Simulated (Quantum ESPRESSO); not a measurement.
# ZnSe (Stilleite): gap against volume, fitted and tested on a withheld row

System: ZnSe (Stilleite), 1 Zn and 1 Se in the cell, space group F-43m. From the study “ZnSe (Stilleite): band edges against volume”.

Method: DFT PBEsol, scalar-relativistic, plane waves, GBRV ultrasoft pseudopotentials (Quantum ESPRESSO 7.5). Settings shared by all rows: cutoff 45 Ry, 6×6×6 k-mesh, Gaussian occupations, smearing width 0.001 Ry, 21 bands. A parabola through the 5 volumes nearest rest with the conduction minimum at Γ gives dE_g/dlnV = -3.97 eV at V/V0 = 1, and the pressures give a bulk modulus of 66 GPa there, so the gap moves by 60 meV/GPa. Semilocal functionals usually give gaps that are too small, and light masses that are too light along with them. Spin–orbit coupling is left out, which can shift and split bands of the heavier elements.

Each row is one run; the cell is scaled evenly and the fractional positions agree within 0.0002.

Results; the value marked ? is withheld (times on 3 MPI ranks of Intel Xeon at 2.80GHz (Skylake/Cascade Lake), shared host):

| volume (Å³/atom) | gap (eV) | time |
| --- | --- | --- |
| 19.619 | 1.7727 | 14 s |
| 20.288 | 1.6289 | 14 s |
| 20.956 | 1.4926 | 15 s |
| 21.402 | ? | 18 s |
| 21.848 | 1.3219 | 15 s |
| 22.294 | 1.2411 | 25 s |
| 22.74 | 1.1631 | 24 s |
| 23.186 | 1.0880 | 23 s |
| 23.632 | 1.0155 | 23 s |

**Question.** Fit the rows given and predict the gap at volume = 21.402 Å³/atom.

**Law.** While the same band edges bound the gap, it moves smoothly with the deformation; a parabola in u = ln(V/21.848) holds the slope and its change. In symbols, E_g = c0 + c1 u + c2 u², with gap in eV.

**Fit.** Least squares on 8 rows gives c0 = 1.32197, c1 = -4.02648 and c2 = 1.52492.

| volume (Å³/atom) | u | computed | fit | computed − fit |
| --- | --- | --- | --- | --- |
| 19.619 | -0.10761 | 1.7727 | 1.77292 | -0.00022 |
| 20.288 | -0.07408 | 1.6289 | 1.62862 | 0.00028 |
| 20.956 | -0.041684 | 1.4926 | 1.49246 | 0.00014 |
| 21.848 | 0 | 1.3219 | 1.32197 | -0.00007 |
| 22.294 | 0.020208 | 1.2411 | 1.24122 | -0.00012 |
| 22.74 | 0.040016 | 1.1631 | 1.16329 | -0.00019 |
| 23.186 | 0.059439 | 1.0880 | 1.08803 | -0.00003 |
| 23.632 | 0.078492 | 1.0155 | 1.01532 | 0.00018 |

The slope at u = 0 is -4.03 eV per unit of ln V, the volume deformation potential of the gap.

**Prediction.** At volume = 21.402 Å³/atom, u = -0.020625, so the law predicts 1.40566 eV. The computed value is 1.4057 eV, within one unit of its last digit of the prediction. The row lies between fitted rows, so this is an interpolation. The miss is of the size of the rounding of the printed values.

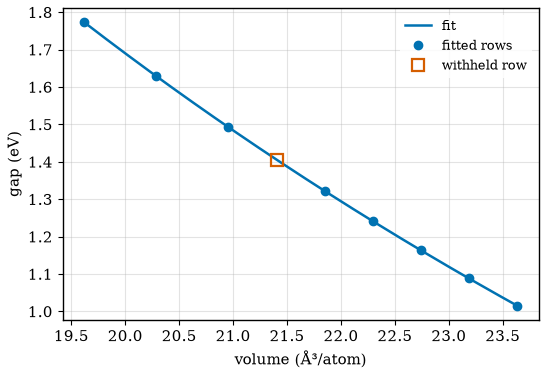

The rows, the fitted law and the withheld row.

[Hosts, paths, dates, database ids (printed as entryN), source tags and the programs' standing remarks are cut or masked in the printed files.]
